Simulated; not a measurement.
**Single-point calculation, with input and output: Sb₂BAs₃**

Sb₂BAs₃ (P-4m2, 12 atoms in the cell), computed with DFT PBE, scalar-relativistic, plane waves, PAW, no spin polarisation.

The structure was made by a generator, so it may or may not be a known phase. Figures and captions count atoms from 1; the log counts them from 0 in places.

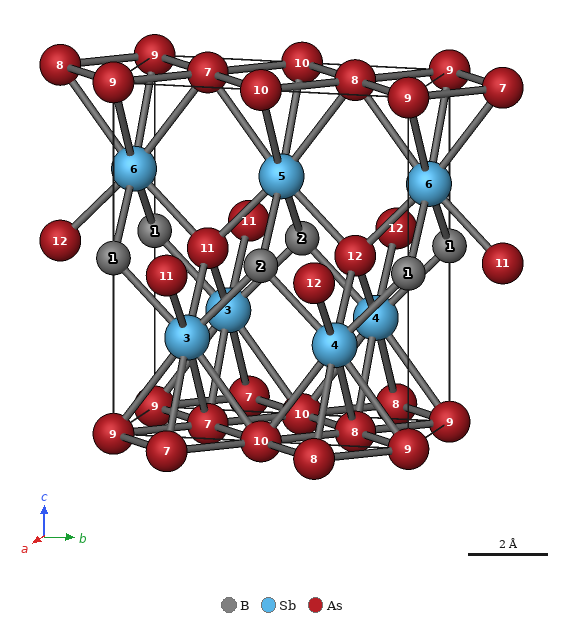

Fig. 1: The structure as given in the input (ball-and-stick view of the cell of the calculation, seen slightly off an axis; bonded neighbours outside the cell are drawn too; atoms are numbered from 1 in the order of the input).

### The input
```yaml
crystal:
  lattice:
    - [3.8766002137, 0.0, 0.0]
    - [0.0, 7.7532004274, 0.0]
    - [0.0, 0.0, 9.0568949648]
  atoms:
    - { symbol: B, position: [1.0, 1.0, 0.5] }
    - { symbol: B, position: [1.0, 0.5, 0.5] }
    - { symbol: Sb, position: [1.0, 0.25, 0.284573866] }
    - { symbol: Sb, position: [0.0, 0.75, 0.284573866] }
    - { symbol: Sb, position: [0.5, 0.5, 0.715426134] }
    - { symbol: Sb, position: [0.5, 0.0, 0.715426134] }
    - { symbol: As, position: [0.5, 0.25, 1.0] }
    - { symbol: As, position: [0.5, 0.75, 1.0] }
    - { symbol: As, position: [0.0, 0.0, 1.0] }
    - { symbol: As, position: [0.0, 0.5, 1.0] }
    - { symbol: As, position: [0.5, 0.25, 0.5] }
    - { symbol: As, position: [0.5, 0.75, 0.5] }
basis:
  ecutwfc: 420
kpoints:
  mp_grid: { grid: [6, 4, 4] }
hamiltonian:
  xc: pbe
scf:
  occupations: { method: gaussian, width: 0.2 }
  lower_state_search: "off"
output:
  forces: true
  stress: true
  eigenvalues: true
```

Hardware: 1 thread of Intel Xeon @ 2.70GHz, 189 GiB of memory available, shared host.

Run as:
```bash
dft run input.yaml --threads 1 --pin off --max-ram 2560MiB --backend cpu --events-out ev --progress --plain --runs-dir out
```

### Log
```
Engine: dft, x86_64-unknown-linux-gnu
Pseudopotentials: kind: paw
Pseudopotential: B, paw, valence charge 3, recommended cutoff 420 eV (normal), B.paw
Pseudopotential: Sb, paw, valence charge 15, recommended cutoff 420 eV (normal), Sb.paw
Pseudopotential: As, paw, valence charge 15, recommended cutoff 420 eV (normal), As.paw
Functional definition: PBE
  parameter kappa = 0.804
  parameter beta = 0.06672455060314922
  exchange = pbe_x(kappa = kappa, mu = beta*pi^2/3)
  correlation = pbe_c(beta = beta)
Crystal: 12 atoms, lattice volume = 272.215 Å³
Basis set: ecut = 420 eV, 5315 PW (Γ), exchange–correlation on 54×108×128 points (8 copies of the dense FFT grid, shifted against one another)
Bands: 94, of which v1, the nominal top of the filled ones, is band 78 counted from 1 (77 counted from 0)
Symmetry: 8 space group operations
Space group: P-4m2 (ITA 115), of the structure as read, at distance tolerance 6.5e-5 Å
k-points: 36 of 96 (time reversal used)
Non-local potential: B, projectors of the file, l = 0: 2, l = 1: 2, l = 2: 1
Non-local potential: Sb, projectors of the file, l = 0: 2, l = 1: 2, l = 2: 2, l = 3: 2
Non-local potential: As, projectors of the file, l = 0: 2, l = 1: 2, l = 2: 3, l = 3: 1
PAW form: soft (Blöchl's): semilocal exchange-correlation on the pseudo side does not see the compensation charge
PAW one-centre angular grid: B, 110 points (default); XC on 64 Gauss nodes
PAW one-centre angular grid: Sb, 590 points (default); XC on 64 Gauss nodes
PAW one-centre angular grid: As, 590 points (default); XC on 64 Gauss nodes
Initial density: superposition of atomic densities (neutral atoms: chi_scale 0, normalization atom), corrected by the library's trained network
Initial wavefunctions: pseudopotential atomic-orbital guess
Functional: x = pbe(κ = 0.804, μ = 0.2195149727645171), c = pbe(β = 0.06672455060314922)
SCF iter   1: F=—  HF=-55378.142995 eV  |F-HF|=—  |Δ(HF+E_count)|=         —  Δρ=2.50e-3  dr2=1.14e-1  ethr=1.77e-3  ⟨swp⟩=5.2  Hψ=11823  notcnv=0
preconditioner: auto → LDOS  [metal: Δε(μ)=0.003 eV  Ē_g=8.098 eV  σ=0.200 eV  W_gap=0.01  n_scr=74 (ndim 8)  ℏωp=16.8 eV  f_vac=0.038  D(μ)=5.99/eV (n_scr^D=38)  β→1.0]
SCF iter   2: F=—  HF=-55378.135876 eV  |F-HF|=—  |Δ(HF+E_count)|=   7.12e-3  Δρ=1.05e-3  dr2=7.66e-3  ethr=7.34e-5  ⟨swp⟩=1.2  Hψ=3951  notcnv=0
SCF iter   3: F=—  HF=-55378.134731 eV  |F-HF|=—  |Δ(HF+E_count)|=   1.15e-3  Δρ=4.63e-4  dr2=9.88e-4  ethr=4.91e-6  ⟨swp⟩=2.0  Hψ=4910  notcnv=0
SCF iter   4: F=—  HF=-55378.134486 eV  |F-HF|=—  |Δ(HF+E_count)|=   2.45e-4  Δρ=6.68e-5  dr2=1.32e-5  ethr=6.33e-7  ⟨swp⟩=2.0  Hψ=4889  notcnv=0
SCF iter   5: F=—  HF=-55378.134464 eV  |F-HF|=—  |Δ(HF+E_count)|=   2.13e-5  Δρ=1.87e-5  dr2=1.01e-6  ethr=8.44e-9  ⟨swp⟩=2.0  Hψ=5037  notcnv=0
SCF iter   6: F=-55378.134465 eV  HF=-55378.134465 eV  |F-HF|=5.60e-9  |Δ(HF+E_count)|=   8.65e-7  Δρ=4.24e-6  dr2=6.44e-8  ethr=6.41e-11  ⟨swp⟩=9.7  Hψ=16120  notcnv=0
SCF 1 converged in 6 iterations: F = -55378.134465 eV  dr2 = 6.44e-8
  greatest PAW one-centre occupation: 0.999 electrons in one spin orbital (limit 2), on the As atom at site 11 (counted from 0), in its partial waves of l = 2
```

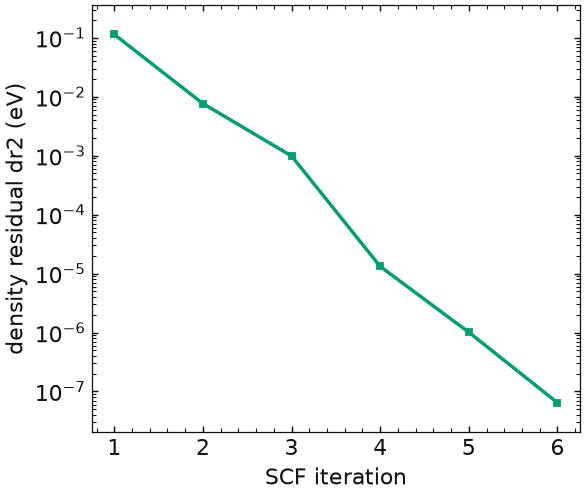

Fig. 2: Convergence of the self-consistent field: density residual dr2 against the SCF iteration. The residual falls at every step.

```
SCF converged after 6 iterations
Free energy (F): -55378.134465 eV
Harris-Foulkes:  -55378.134465 eV  (|F-HF|=5.60e-9)
Internal energy: -55378.011853 eV  (E = F + TS)
E sigma→0 (E₀):  -55378.073159 eV
Entropy (-TS):   -0.122613 eV (-10.218 meV/atom)
Fermi energy:    9.968771 eV
--- Per-component energies (eV) ---
  E_band       = -2115.627849
  E_kinetic    = 1515.165328
  E_local      = -17554.428781  (includes V_loc(G=0)·N_el)
  E_nonlocal   = -2551.596388
  E_hartree    = 8988.926247
  E_xc         = -1086.859234
  E_vxc        = -927.706149  (∫ρ·V_xc dr)
  E_paw        = -29460.043954  (= ΣΔE_a)
  E_vpaw       = -574.890116  (= ΣTr[D̂ρ^β])
  E_aug_tail   = 0.000035  (compensation charges beyond the density's cutoff)
  E_ewald      = -15229.175107
  E_smearing   = -0.122613  (= −TS)
  E_closure    = -0.000000  (closes the sum)
  Σ components = -55378.134465   (vs F -55378.134465, Δ=0.00e0)
--- Forces (eV/Å), atoms counted from 1 ---
  atom   1  B     -0.00000000     0.00000000    -0.07763257
  atom   2  B     -0.00000000     0.00000000    -0.07763257
  atom   3  Sb     0.00000000     0.00000000    -0.08409233
  atom   4  Sb     0.00000000     0.00000000    -0.08409233
  atom   5  Sb     0.00000000     0.00000000     0.12490984
  atom   6  Sb     0.00000000     0.00000000     0.12490984
  atom   7  As    -0.00000000     0.00000000    -0.03055833
  atom   8  As     0.00000000     0.00000000    -0.03055833
  atom   9  As     0.00000000     0.00000000     0.01704498
  atom  10  As     0.00000000     0.00000000     0.01704498
  atom  11  As     0.00000000     0.00000000     0.05033157
  atom  12  As     0.00000000     0.00000000     0.05033157
  max |Σ_I F_I| component: 6.34e-6 eV/Å
--- Stress (GPa, compression-positive) ---
       -0.347230       0.000000       0.000000
        0.000000      -0.351327       0.000000
        0.000000       0.000000       0.507968
  P = ⅓ Tr σ = -0.0635 GPa (-0.635 kbar)
--- Band table (eV; the first three rows and the last of 36) ---
  k-point 0: bands = ["-26.4001", "-26.3987", "-26.3913", "-26.3908", "-26.3841", "-26.3841", "-26.3825", "-26.3822", "-26.3716", "-26.3709", "-26.0367", "-25.9998", "-25.9833", "-25.9803", "-25.9652", "-25.9622", "-25.9556", "-25.9547", "-25.9528", "-25.9515", "-25.9493", "-25.9450", "-25.9419", "-25.9224", "-25.9196", "-25.9184", "-25.9151", "-25.9099", "-25.9088", "-25.8979", "-19.5855", "-19.5852", "-19.5852", "-19.5848", "-19.5788", "-19.5723", "-19.5713", "-19.5661", "-19.5504", "-19.5499", "-19.5450", "-19.5434", "-19.5418", "-19.5400", "-19.5390", "-19.5386", "-19.5361", "-19.5318", "-19.5313", "-19.5282", "-4.0978", "-3.3433", "-2.6429", "-1.6432", "-1.3938", "-0.8603", "-0.2095", "1.3730", "2.6008", "2.9230", "2.9745", "4.7482", "5.7043", "6.1522", "6.1550", "6.2601", "6.8670", "6.8690", "7.1193", "7.1749", "7.7493", "7.8798", "8.7077", "9.2082", "9.5374", "9.8461", "9.8640", "9.9348", "9.9412", "9.9689", "10.0387", "10.3472", "10.5588", "11.5160", "11.9913", "12.3359", "12.4571", "12.7858", "12.8822", "12.8870", "12.9111", "13.2450", "13.4741", "14.2167"]
  k-point 1: bands = ["-26.4001", "-26.3987", "-26.3913", "-26.3908", "-26.3841", "-26.3841", "-26.3825", "-26.3822", "-26.3716", "-26.3709", "-26.0367", "-25.9998", "-25.9833", "-25.9803", "-25.9652", "-25.9622", "-25.9556", "-25.9547", "-25.9528", "-25.9515", "-25.9493", "-25.9450", "-25.9419", "-25.9224", "-25.9196", "-25.9184", "-25.9151", "-25.9099", "-25.9088", "-25.8979", "-19.5855", "-19.5852", "-19.5852", "-19.5848", "-19.5788", "-19.5723", "-19.5713", "-19.5662", "-19.5504", "-19.5499", "-19.5450", "-19.5434", "-19.5418", "-19.5400", "-19.5390", "-19.5387", "-19.5361", "-19.5318", "-19.5313", "-19.5282", "-4.0170", "-3.5001", "-2.6250", "-1.6303", "-1.4478", "-0.5802", "-0.2544", "1.4993", "1.9697", "2.9217", "3.1487", "5.2128", "5.5412", "6.1278", "6.2046", "6.2265", "6.2293", "6.7388", "6.7408", "7.8877", "8.1283", "8.7220", "8.8438", "9.1854", "9.2728", "9.5091", "9.7112", "10.0031", "10.1674", "10.1738", "10.1902", "10.3652", "10.3999", "11.2744", "11.5966", "12.2264", "12.4644", "12.4691", "12.4855", "12.5104", "12.5707", "12.8324", "14.2063", "14.2970"]
  k-point 2: bands = ["-26.4001", "-26.3987", "-26.3913", "-26.3908", "-26.3841", "-26.3841", "-26.3825", "-26.3822", "-26.3716", "-26.3709", "-26.0367", "-25.9998", "-25.9833", "-25.9803", "-25.9652", "-25.9622", "-25.9556", "-25.9547", "-25.9528", "-25.9515", "-25.9493", "-25.9450", "-25.9419", "-25.9224", "-25.9196", "-25.9184", "-25.9151", "-25.9099", "-25.9088", "-25.8979", "-19.5855", "-19.5852", "-19.5852", "-19.5849", "-19.5787", "-19.5723", "-19.5713", "-19.5662", "-19.5504", "-19.5499", "-19.5450", "-19.5434", "-19.5418", "-19.5400", "-19.5391", "-19.5387", "-19.5361", "-19.5318", "-19.5313", "-19.5282", "-3.8003", "-3.7840", "-2.6060", "-1.6170", "-1.5011", "-0.2984", "-0.2146", "1.3829", "1.6344", "2.9219", "3.3570", "5.1148", "5.3422", "5.6753", "6.3679", "6.3708", "6.5476", "6.5495", "7.4632", "7.7950", "7.8958", "8.7372", "9.0316", "9.1626", "9.3830", "9.4801", "9.5887", "10.0061", "10.4648", "10.4715", "10.5231", "10.5451", "10.6684", "11.0292", "11.3526", "11.5456", "11.6247", "12.0305", "12.0350", "12.3663", "12.5649", "12.8798", "14.3421", "14.3426"]
  k-point 35: bands = ["-26.3978", "-26.3978", "-26.3916", "-26.3916", "-26.3843", "-26.3843", "-26.3823", "-26.3823", "-26.3708", "-26.3708", "-25.9911", "-25.9911", "-25.9813", "-25.9813", "-25.9792", "-25.9792", "-25.9614", "-25.9614", "-25.9548", "-25.9548", "-25.9524", "-25.9524", "-25.9262", "-25.9262", "-25.9195", "-25.9195", "-25.9165", "-25.9165", "-25.9012", "-25.9012", "-19.5931", "-19.5931", "-19.5763", "-19.5763", "-19.5746", "-19.5746", "-19.5673", "-19.5673", "-19.5471", "-19.5471", "-19.5454", "-19.5454", "-19.5436", "-19.5436", "-19.5352", "-19.5352", "-19.5336", "-19.5336", "-19.5236", "-19.5236", "-2.1108", "-2.1108", "-1.1571", "-1.1571", "-1.0867", "-1.0867", "0.0798", "0.0798", "1.4105", "1.4105", "3.4582", "3.4582", "5.0555", "5.0555", "5.3926", "5.3926", "5.4735", "5.4735", "6.1554", "6.1554", "6.1838", "6.1838", "6.8150", "6.8150", "8.5853", "8.5853", "9.0028", "9.0028", "11.0895", "11.0895", "11.4878", "11.4878", "11.8984", "11.8984", "12.2758", "12.2758", "13.0380", "13.0380", "13.2786", "13.2786", "13.7036", "13.7036", "13.8442", "13.8442"]
```

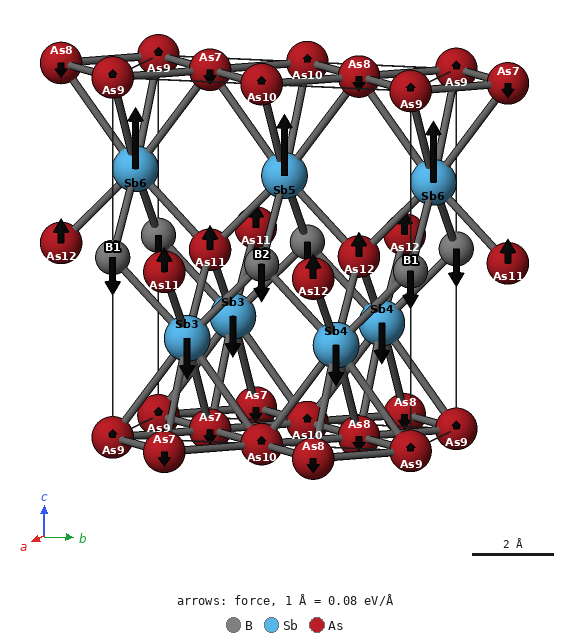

Fig. 3: Forces on the atoms as black arrows (ball-and-stick view of the cell of the calculation, seen slightly off an axis; bonded neighbours outside the cell are drawn too; atoms are numbered from 1 in the order of the input). The largest act on Sb5, Sb6 (0.12 eV/Å); Sb3, Sb4 (0.08 eV/Å); B1, B2 (0.08 eV/Å); As11, As12 (0.05 eV/Å). The geometry is not a stationary point of this energy.

### Key numbers

- outcome: converged
- space group (tolerance 0.01 Å): P-4m2 (115)
- electrons treated: 156
- free energy: −55378.1345 eV
- Fermi energy: 9.969 eV
- gap on the k-point mesh: none (metallic)
- pressure: −0.06 GPa
- largest force (length of the vector): 0.125 eV/Å
- wall time: 56 s
- peak memory: 0.91 GiB
